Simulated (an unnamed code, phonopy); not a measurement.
# KI (Fm-3m): thermal expansion from first principles, part 4 of 4

How much does KI expand with temperature?

Experimental results on record:
- volume expansion coefficient 113.7 1e-6/K near room temperature (given in “Descriptors for thermal expansion in solids”, 2017, arXiv:1701.03966)

unnamed code; DFT r2SCAN, scalar-relativistic, plane waves, PAW (the session's first sound run).

So far, principal linear expansion coefficients at 298 K (× 1e-6/K): step 5 (the quasi-harmonic study, cutoff 580 eV, functional r2SCAN) 49.7.

## Step 8: The quasi-harmonic study, cutoff 487.2 eV

Level of this step: DFT LDA, spin-orbit coupling, plane waves, PAW (unnamed code).

The study relaxes the crystal at several strains, solves the phonons on some of them and minimises the free energy at each temperature (static energy, vibrations, the electrons in a metal, and PV under a set pressure); the q-mesh sets how far the force constants reach.

Contents of input.yaml:

```yaml
crystal:
  lattice:
    - [0.0, 3.4104968315, 3.4104968315]
    - [3.4104968315, 0.0, 3.4104968315]
    - [3.4104968315, 3.4104968315, 0.0]
  atoms:
    - { symbol: K, position: [0.0, 0.0, 0.0] }
    - { symbol: I, position: [0.5, 0.5, 0.5] }
kpoints:
  mp_grid: { grid: [8, 8, 8] }
hamiltonian:
  xc: lda
  pseudopotentials: { kind: paw_fr }
scf:
  occupations: { method: fixed }
  lower_state_search: "off"
output:
  eigenvalues: true
magnetization:
  noncollinear: true
  spin_orbit: true
phonons:
  method: dfpt
  qmesh: [2, 2, 2]
  temperatures: { t_max: 500.0, t_step: 25 }
  thermal_expansion: {}
```

Launch:

```
$ dft run input.yaml --threads 4 --pin off --max-ram 16384MiB --backend cpu --events-out ev --progress --plain --runs-dir out
```

Numbers of over 12 decimals in the logs are rounded to 6 here.

What it wrote:

```text
[...]
Crystal: 2 atoms, lattice volume = 79.338 Å³
Basis set: ecut = 487.2 eV, 1917 PW (Γ), exchange–correlation on 72×72×72 points (8 copies of the dense FFT grid, shifted against one another)
Bands: 34, of which v1, the nominal top of the filled ones, is band 26 counted from 1 (25 counted from 0)
Symmetry: 48 space group operations + 48 with time reversal
[...]
k-points: 29 of 512
Projection manifold: j_resolved (fully-relativistic pseudo-atomic orbitals)
[...]
SCF iter   1: F=—  HF=-8859.244151 eV  |F-HF|=—  |Δ(HF+E_count)|=         —  Δρ=4.23e-2  dr2=2.71e0  dr2_m=0.00e0 (ungated)  ethr=3.10e-3  |M|=0.00e0 ∫|m|=0.00e0 μB  |m|>n=0.0e0 m-floor=0.0e0 τ_xc=0.0e0  β_m=0.30  ⟨swp⟩=10.8  Hψ=2538  notcnv=0  defer=114
[...]
SCF iter   9: F=-8858.029889 eV  HF=-8858.029889 eV  |F-HF|=1.27e-11  |Δ(HF+E_count)|=  7.00e-10  Δρ=1.36e-7  dr2=1.72e-11  dr2_m=0.00e0 (ungated)  ethr=1.00e-12  |M|=0.00e0 ∫|m|=0.00e0 μB  |m|>n=0.0e0 m-floor=0.0e0 τ_xc=0.0e0  ⟨swp⟩=19.8  Hψ=4650  notcnv=0
SCF 1 converged in 9 iterations: F = -8858.029889 eV  dr2 = 1.72e-11
[...]
relax step   1: F+E_penalty+E_count = -8858.02988853 eV  Δ(F+E_penalty+E_count) = +0.000e0 eV  max|allowed force component| = 1.971e-28 eV/Å  Δτ_max = 0.0000 Å  (9 SCF iters, accepted)
SCF converged after 9 iterations
Magnetization: |M| = 0.0000 μB,  M = (+0.0000, +0.0000, +0.0000) μB
Absolute magnetization: 0.0000 μB (∫|m|)
  site 0: m = (+0.0000, +0.0000, +0.0000) μB, |m| = 0.0000 μB  (R = 1.41 Å)
  site 1: m = (+0.0000, +0.0000, +0.0000) μB, |m| = 0.0000 μB  (R = 1.41 Å)
Free energy (F): -8858.029889 eV
[...]
Internal energy: -8858.029889 eV  (E = F + TS)
E sigma→0 (E₀):  -8858.029889 eV
Fermi energy:    3.225663 eV
[...]
--- Stress (GPa, compression-positive) ---
       -0.007001       0.000000      -0.000000
       -0.000000      -0.007001      -0.000000
        0.000000      -0.000000      -0.007001
  P = ⅓ Tr σ = -0.0070 GPa (-0.070 kbar)
--- Band table (eV; the first three rows and the last of 29) ---
  k-point 0: bands = [... 22 lower, 3.2257, 3.2257, 3.2257, 3.2257, 6.7538, 6.7538, 9.1183, 9.1183, ... 4 higher]
  k-point 1: bands = [... 22 lower, 2.9625, 2.9625, 3.1444, 3.1444, 7.1980, 7.1980, 9.0565, 9.0565, ... 4 higher]
  k-point 2: bands = [... 22 lower, 2.5576, 2.5576, 2.9628, 2.9628, 7.8967, 7.8967, 9.3429, 9.3429, ... 4 higher]
  k-point 28: bands = [... 22 lower, 2.2491, 2.2491, 2.3515, 2.3515, 9.0974, 9.0974, 9.2165, 9.2165, ... 4 higher]
── thermal expansion: 3 new cells, 3 in all ──
thermal expansion: relaxation of cell 2
thermal expansion: relaxation of cell 3
── thermal expansion: 2 new cells, 5 in all ──
thermal expansion: relaxation of cell 4
thermal expansion: phonons of cell 4
thermal expansion: relaxation of cell 5
thermal expansion: phonons of cell 5
── thermal expansion: 6 new cells, 11 in all ──
thermal expansion: relaxation of cell 6
thermal expansion: relaxation of cell 7
thermal expansion: relaxation of cell 8
thermal expansion: relaxation of cell 9
thermal expansion: relaxation of cell 10
thermal expansion: relaxation of cell 11
thermal expansion: phonons of cell 6
thermal expansion: phonons of cell 7
thermal expansion: phonons of cell 8
--- Relaxed structure (1 steps of the walk, 1 accepted, 0 SCFs on fresh bases) ---
  F+E_penalty+E_count = -8858.02988853 eV   max|allowed force component| = 1.971e-28 eV/Å
  atoms:
    - { symbol: K, position: [0.0, 0.0, 0.0] }
    - { symbol: I, position: [0.500000, 0.500000, 0.500000] }
--- Thermal expansion: 11 cells in 3 rounds, 0 GPa ---
  no lower state was looked for at cell 4: scf.lower_state_search: off
  without vibrations: a 4.82246, b 4.82246, c 4.82246 Å, V 79.3035 Å³, B 15.92 GPa
  at 0 K: a 4.83385, b 4.83385, c 4.83385 Å, V 79.8663 Å³, B 15.56 GPa
  zero-point expansion: a +0.236, b +0.236, c +0.236, V +0.710 %
[...]
0.00    4.83385    4.83385    4.83385    79.8663 |    0.00    0.00    0.00    0.00 |   87.48 |     0.000     0.000 |    15.56    15.56
    50.00    4.83561    4.83561    4.83561    79.9537 |   18.87   18.87   18.87   56.60 |  100.81 |    32.058    31.939 |    15.39    15.45
   100.00    4.84180    4.84180    4.84180    80.2610 |   30.01   30.01   30.01   90.02 |  107.33 |    44.454    43.868 |    14.97    15.17
   150.00    4.84961    4.84961    4.84961    80.6504 |   34.06   34.06   34.06  102.17 |  111.51 |    48.182    47.078 |    14.52    14.86
   200.00    4.85820    4.85820    4.85820    81.0793 |   36.54   36.54   36.54  109.61 |  115.03 |    49.946    48.299 |    14.04    14.52
   250.00    4.86733    4.86733    4.86733    81.5377 |   38.61   38.61   38.61  115.82 |  118.38 |    51.111    48.880 |    13.55    14.17
   298.15    4.87662    4.87662    4.87662    82.0051 |   40.55   40.55   40.55  121.64 |       - |    52.035    49.189 |    13.07    13.82
   325.00    4.88200    4.88200    4.88200    82.2771 |   41.66   41.66   41.66  124.97 |  123.50 |    52.521    49.305 |    12.79    13.62
   375.00    4.89244    4.89244    4.89244    82.8062 |   43.84   43.84   43.84  131.53 |  127.11 |    53.426    49.458 |    12.26    13.25
   425.00    4.90347    4.90347    4.90347    83.3673 |   46.25   46.25   46.25  138.76 |  130.95 |    54.376    49.560 |    11.72    12.86
   475.00    4.91515    4.91515    4.91515    83.9644 |   48.96   48.96   48.96  146.87 |  135.10 |    55.415    49.631 |    11.16    12.47
   500.00    4.92126    4.92126    4.92126    84.2779 |   50.45   50.45   50.45  151.34 |  137.31 |    55.982    49.659 |    10.88    12.26
[...]
vibrations' free energy: its fit leaves 0.0003 meV an atom at the most
  the electrons' free energy at temperature is not in it: every band gap is over 0.52 eV
  free energies summed between the sampled wave vectors
[...]
band gaps on the cells' k-points are 3.289 to 3.608 eV
```

Run time: 20 min. Hardware: 4 threads of Arm Neoverse V1, shared host; peak memory 2.4 GiB.

Numbers from this step:

```
pressure                                         : -0.007001 GPa
volume expansion coefficient at 298 K            : 121.6 1e-6/K
C_P at 298 K                                     : 26.02 J/mol-atom/K
entropy at 298 K                                 : 52.42 J/mol-atom/K
isothermal bulk modulus at 298 K                 : 13.06 GPa
Grüneisen parameter at 298 K                     : 1.595
volume at 298 K                                  : 41.00 Å³/atom
principal linear expansion coefficients at 298 K : 40.55, 40.55, 40.55 1e-6/K
```

Strained cells of the study; zero-point energy where phonons were solved; the pressures are stresses at a fixed cutoff and can carry an offset from the finite basis. Expansion cells, by row:

| cell | \|a\| (Å) | \|b\| (Å) | \|c\| (Å) | V (Å³/atom) | E - E_lowest (meV/atom) | pressure, compression positive (GPa) | gap (eV) | zero-point energy (meV/atom) |
| --- | --- | --- | --- | --- | --- | --- | --- | --- |
| 1 | 4.823 | 4.823 | 4.823 | 39.67 | 0 | -0.013 | 3.528 | - |
| 2 | 4.862 | 4.862 | 4.862 | 40.63 | 1.141 | -0.371 | 3.468 | - |
| 3 | 4.785 | 4.785 | 4.785 | 38.73 | 1.11 | 0.39 | 3.591 | - |
| 4 | 4.823 | 4.823 | 4.823 | 39.66 | 0 | -0.01 | 3.529 | 15.4 |
| 5 | 4.847 | 4.847 | 4.847 | 40.26 | 0.45 | -0.239 | 3.49 | 14.98 |
| 6 | 4.885 | 4.885 | 4.885 | 41.21 | 2.822 | -0.564 | 3.433 | 14.35 |
| 7 | 4.916 | 4.916 | 4.916 | 42.01 | 6.199 | -0.801 | 3.387 | 13.84 |
| 8 | 4.948 | 4.948 | 4.948 | 42.82 | 10.79 | -1.016 | 3.342 | 13.33 |
| 9 | 4.775 | 4.775 | 4.775 | 38.49 | 1.784 | 0.502 | 3.608 | - |
| 10 | 4.799 | 4.799 | 4.799 | 39.07 | 0.431 | 0.237 | 3.568 | - |
| 11 | 4.987 | 4.987 | 4.987 | 43.86 | 18.11 | -1.253 | 3.289 | - |

Quasi-harmonic; a, b, c are the run's own cell vectors. Expansion, by row:

| T (K) | a (Å) | b (Å) | c (Å) | alpha (deg) | beta (deg) | gamma (deg) | cell volume (Å³/cell) | alpha_a (1e-6/K) | alpha_b (1e-6/K) | alpha_c (1e-6/K) | alpha_V (1e-6/K) | C_P (J/mol-atom/K) | C_V (J/mol-atom/K) | S (J/mol-atom/K) | B_T (GPa) | B_S (GPa) | Grueneisen | extrapolation | fit error (1e-6/K) |
| --- | --- | --- | --- | --- | --- | --- | --- | --- | --- | --- | --- | --- | --- | --- | --- | --- | --- | --- | --- |
| 0 | 4.834 | 4.834 | 4.834 | 60 | 60 | 60 | 79.87 | 0 | 0 | 0 | 0 | 0 | 0 | 0 | 15.56 | 15.56 | - | 0 | 0 |
| 25 | 4.834 | 4.834 | 4.834 | 60 | 60 | 60 | 79.88 | 6.23 | 6.23 | 6.23 | 18.7 | 7.81 | 7.807 | 4.056 | 15.53 | 15.54 | 0.895 | 0 | 0.01 |
| 50 | 4.836 | 4.836 | 4.836 | 60 | 60 | 60 | 79.95 | 18.87 | 18.87 | 18.87 | 56.6 | 16.03 | 15.97 | 12.26 | 15.39 | 15.45 | 1.313 | 0 | 0.01 |
| 75 | 4.838 | 4.838 | 4.838 | 60 | 60 | 60 | 80.09 | 26.13 | 26.13 | 26.13 | 78.4 | 20.17 | 20 | 19.64 | 15.19 | 15.32 | 1.436 | 0 | 0.02 |
| 100 | 4.842 | 4.842 | 4.842 | 60 | 60 | 60 | 80.26 | 30.01 | 30.01 | 30.01 | 90.02 | 22.23 | 21.93 | 25.76 | 14.97 | 15.17 | 1.485 | 0 | 0.03 |
| 125 | 4.846 | 4.846 | 4.846 | 60 | 60 | 60 | 80.45 | 32.38 | 32.38 | 32.38 | 97.14 | 23.37 | 22.95 | 30.85 | 14.75 | 15.02 | 1.512 | 0 | 0.04 |
| 150 | 4.85 | 4.85 | 4.85 | 60 | 60 | 60 | 80.65 | 34.06 | 34.06 | 34.06 | 102.2 | 24.09 | 23.54 | 35.18 | 14.52 | 14.86 | 1.53 | 0 | 0.04 |
| 175 | 4.854 | 4.854 | 4.854 | 60 | 60 | 60 | 80.86 | 35.39 | 35.39 | 35.39 | 106.2 | 24.59 | 23.91 | 38.93 | 14.28 | 14.69 | 1.544 | 0 | 0.04 |
| 200 | 4.858 | 4.858 | 4.858 | 60 | 60 | 60 | 81.08 | 36.54 | 36.54 | 36.54 | 109.6 | 24.97 | 24.15 | 42.24 | 14.04 | 14.52 | 1.556 | 0 | 0.03 |
| 225 | 4.863 | 4.863 | 4.863 | 60 | 60 | 60 | 81.31 | 37.59 | 37.59 | 37.59 | 112.8 | 25.29 | 24.32 | 45.2 | 13.8 | 14.34 | 1.566 | 0 | 0.04 |
| 250 | 4.867 | 4.867 | 4.867 | 60 | 60 | 60 | 81.54 | 38.61 | 38.61 | 38.61 | 115.8 | 25.56 | 24.44 | 47.88 | 13.55 | 14.17 | 1.576 | 0 | 0.05 |
| 275 | 4.872 | 4.872 | 4.872 | 60 | 60 | 60 | 81.78 | 39.61 | 39.61 | 39.61 | 118.8 | 25.8 | 24.53 | 50.33 | 13.3 | 13.99 | 1.586 | 0 | 0.06 |
| 298.1 | 4.877 | 4.877 | 4.877 | 60 | 60 | 60 | 82.01 | 40.55 | 40.55 | 40.55 | 121.6 | 26.02 | 24.59 | 52.42 | 13.07 | 13.82 | 1.596 | 0 | 0.07 |
| 300 | 4.877 | 4.877 | 4.877 | 60 | 60 | 60 | 82.02 | 40.62 | 40.62 | 40.62 | 121.9 | 26.03 | 24.6 | 52.58 | 13.05 | 13.81 | 1.596 | 0 | 0.07 |
| 325 | 4.882 | 4.882 | 4.882 | 60 | 60 | 60 | 82.28 | 41.66 | 41.66 | 41.66 | 125 | 26.26 | 24.65 | 54.68 | 12.79 | 13.62 | 1.606 | 0 | 0.09 |
| 350 | 4.887 | 4.887 | 4.887 | 60 | 60 | 60 | 82.54 | 42.73 | 42.73 | 42.73 | 128.2 | 26.48 | 24.7 | 56.63 | 12.53 | 13.44 | 1.616 | 0 | 0.1 |
| 375 | 4.892 | 4.892 | 4.892 | 60 | 60 | 60 | 82.81 | 43.84 | 43.84 | 43.84 | 131.5 | 26.71 | 24.73 | 58.47 | 12.26 | 13.25 | 1.626 | 0 | 0.11 |
| 400 | 4.898 | 4.898 | 4.898 | 60 | 60 | 60 | 83.08 | 45.02 | 45.02 | 45.02 | 135.1 | 26.95 | 24.76 | 60.2 | 12 | 13.06 | 1.637 | 0 | 0.11 |
| 425 | 4.903 | 4.903 | 4.903 | 60 | 60 | 60 | 83.37 | 46.25 | 46.25 | 46.25 | 138.8 | 27.19 | 24.78 | 61.84 | 11.72 | 12.86 | 1.648 | 0 | 0.1 |
| 450 | 4.909 | 4.909 | 4.909 | 60 | 60 | 60 | 83.66 | 47.56 | 47.56 | 47.56 | 142.7 | 27.44 | 24.8 | 63.4 | 11.45 | 12.67 | 1.659 | 0 | 0.07 |
| 475 | 4.915 | 4.915 | 4.915 | 60 | 60 | 60 | 83.96 | 48.96 | 48.96 | 48.96 | 146.9 | 27.71 | 24.82 | 64.89 | 11.16 | 12.47 | 1.671 | 0 | 0.07 |
| 500 | 4.921 | 4.921 | 4.921 | 60 | 60 | 60 | 84.28 | 50.45 | 50.45 | 50.45 | 151.3 | 27.99 | 24.83 | 66.32 | 10.88 | 12.26 | 1.683 | 0 | 0.16 |

The expansion coefficient by temperature; values in 1e-6/K:

| temperature (K) | volume | principal 1 |
| --- | --- | --- |
| 0 | 0 | 0 |
| 25 | 18.7 | 6.23 |
| 50 | 56.6 | 18.9 |
| 75 | 78.4 | 26.1 |
| 100 | 90.0 | 30.0 |
| 125 | 97.1 | 32.4 |
| 150 | 102 | 34.1 |
| 175 | 106 | 35.4 |
| 200 | 110 | 36.5 |
| 225 | 113 | 37.6 |
| 250 | 116 | 38.6 |
| 275 | 119 | 39.6 |
| 298 | 122 | 40.5 |
| 300 | 122 | 40.6 |
| 325 | 125 | 41.7 |
| 350 | 128 | 42.7 |
| 375 | 132 | 43.8 |
| 400 | 135 | 45.0 |
| 425 | 139 | 46.2 |
| 450 | 143 | 47.6 |
| 475 | 147 | 49.0 |
| 500 | 151 | 50.5 |

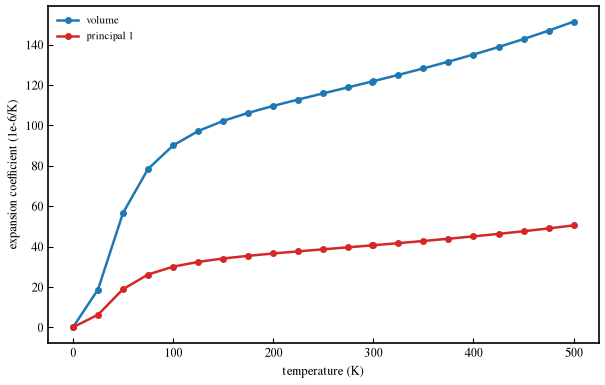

Expansion coefficient, plotted against temperature.

Changing the level of theory (r2SCAN → LDA, with spin-orbit coupling) and the cutoff (580 → 487.2 eV) takes the volume expansion at 298 K from 149 to 122 × 10⁻⁶/K and B_T from 9.82 to 13.1 GPa.

## Step 9: Free-energy fit

This step: DFT LDA, spin-orbit coupling, plane waves, PAW (phonopy 4.10.0).

Numbers from this step:

| Quantity | Value |
| --- | --- |
| volume expansion coefficient at 300 K | 121.9 1e-6/K |
| isothermal bulk modulus at 300 K | 13.05 GPa |
| C_P at 300 K | 26.06 J/mol-atom/K |
| Grüneisen parameter at 300 K | 1.596 |

The energy (each curve on its own zero) by volume; values in meV/atom:

| volume (Å³/atom) | static | F at 0 K | F at 300 K | F at 500 K |
| --- | --- | --- | --- | --- |
| 39.66 | 0 | 1.02 | 4.7 | 7.75 |
| 40.26 | 0.45 | 1.05 | 3.34 | 5.22 |
| 41.21 | 2.82 | 2.79 | 2.8 | 2.79 |
| 42.01 | 6.2 | 5.66 | 3.7 | 2.07 |
| 42.82 | 10.8 | 9.74 | 5.72 | 2.42 |

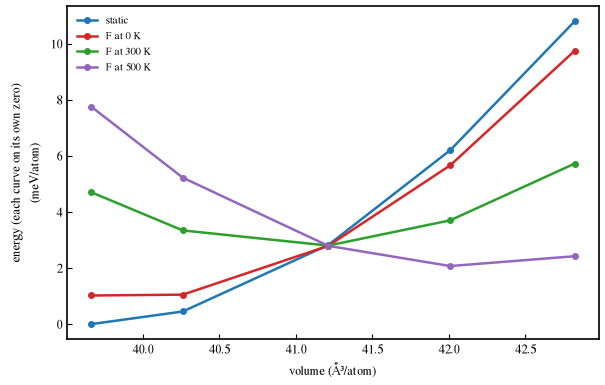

Energy (each curve on its own zero) against volume.

Phonopy-qha, vinet fit of F(V) at each temperature. Qha vinet, by row:

| T (K) | fitted volume (Å³/atom) | alpha_V (1e-6/K) | B_T (GPa) | C_P (J/mol-atom/K) | Grueneisen |
| --- | --- | --- | --- | --- | --- |
| 75 | 40.05 | 76.77 | 15.19 | 20.22 | 1.405 |
| 100 | 40.13 | 89.32 | 14.97 | 22.32 | 1.473 |
| 125 | 40.22 | 96.82 | 14.74 | 23.46 | 1.507 |
| 150 | 40.33 | 102 | 14.51 | 24.17 | 1.527 |
| 175 | 40.43 | 106.1 | 14.28 | 24.66 | 1.543 |
| 200 | 40.54 | 109.6 | 14.04 | 25.03 | 1.555 |
| 225 | 40.65 | 112.8 | 13.8 | 25.33 | 1.566 |
| 250 | 40.77 | 115.8 | 13.55 | 25.59 | 1.576 |
| 275 | 40.89 | 118.8 | 13.3 | 25.83 | 1.586 |
| 300 | 41.01 | 121.9 | 13.05 | 26.06 | 1.596 |
| 325 | 41.14 | 125 | 12.79 | 26.28 | 1.606 |
| 350 | 41.27 | 128.2 | 12.53 | 26.51 | 1.617 |
| 375 | 41.4 | 131.6 | 12.26 | 26.73 | 1.627 |
| 400 | 41.54 | 135.1 | 11.99 | 26.96 | 1.638 |
| 425 | 41.68 | 138.8 | 11.72 | 27.2 | 1.649 |
| 450 | 41.83 | 142.8 | 11.45 | 27.45 | 1.66 |
| 475 | 41.98 | 146.9 | 11.16 | 27.72 | 1.671 |

The volume expansion coefficient by temperature; values in 1e-6/K:

| temperature (K) | phonopy-qha, Vinet | unnamed code's own study |
| --- | --- | --- |
| 75 | 76.8 | 78.4 |
| 100 | 89.3 | 90.0 |
| 125 | 96.8 | 97.1 |
| 150 | 102 | 102 |
| 175 | 106 | 106 |
| 200 | 110 | 110 |
| 225 | 113 | 113 |
| 250 | 116 | 116 |
| 275 | 119 | 119 |
| 300 | 122 | 122 |
| 325 | 125 | 125 |
| 350 | 128 | 128 |
| 375 | 132 | 132 |
| 400 | 135 | 135 |
| 425 | 139 | 139 |
| 450 | 143 | 143 |
| 475 | 147 | 147 |

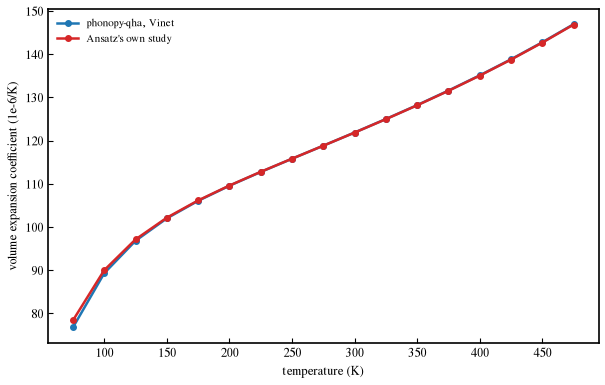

Volume expansion coefficient against temperature.

The fit gives a volume expansion of 122 × 10⁻⁶/K at 300 K, against 122 at 298 K from the study itself, whose static fit uses more cells.

## Step 10: Summary of results

* settings of these figures: r2SCAN, 580 eV, k 8×8×8, q 2×2×2
* volume expansion coefficient at 298 K: 149.0 1e-6/K
* C_P at 298 K: 26.48 J/mol-atom/K
* entropy at 298 K: 54.44 J/mol-atom/K
* isothermal bulk modulus at 298 K: 9.821 GPa
* Grüneisen parameter at 298 K: 1.658
* volume at 298 K: 46.41 Å³/atom
* principal linear expansion coefficients at 298 K: 49.66, 49.66, 49.66 1e-6/K

Near room temperature KI expands by 149 × 10⁻⁶/K in volume by r2SCAN, with C_P = 26.5 J/(mol K) per mole of atoms and B_T = 9.82 GPa. C_P at room temperature is 106 % of the classical 3R an atom; C_V is 99 %, and the rest is expansion work. A measured volume expansion coefficient near room temperature is 113.7 1e-6/K (arXiv:1701.03966); the calculated 149 1e-6/K differs by +31 %. The levels of theory differ by up to 27.3 × 10⁻⁶/K in the volume expansion at 298 K. The PAW files were made for PBE and are used here under another functional, for which the program regenerates the frozen cores.

[Logs are printed without paths, hosts, clocks, repeated set-up lines and the standing remarks that a program may print on its own settings, such as how far it seeks lower states.]

[Hosts, paths, dates, database ids (printed as entryN), source tags and the programs' standing remarks are cut or masked in the printed files.]

[A step with changed settings may run another functional than the one named; its input shows which.]
